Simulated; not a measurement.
# S vacancy in ZnS: how the atoms around it move

An S vacancy in ZnS, a crystal with space group F4̄3m: charge state +2, in a supercell of 53 atoms. The atoms were relaxed with r²SCAN.

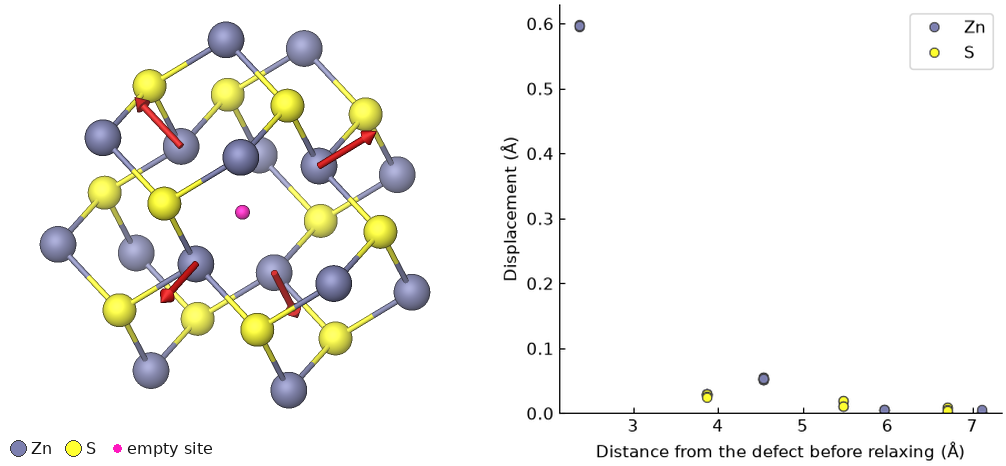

Left: the surroundings of the defect before relaxing, with arrows 3 times as long as the displacements. Right: how far each atom moves.

The nearest neighbours of the empty site are four Zn. Their distance from it grows from 2.37 to 2.97 Å on average. The largest displacement is 0.60 Å; beyond 5.8 Å, half the shortest distance between a defect and its periodic image, no atom moves by more than 0.01 Å.

The run (relaxation of atoms, r2SCAN, Zn27S26, 53 atoms, charge +2, k-mesh 1×1×1, cutoff 500 eV) took 3.6 min on 4 threads of Arm Neoverse V2, shared host.
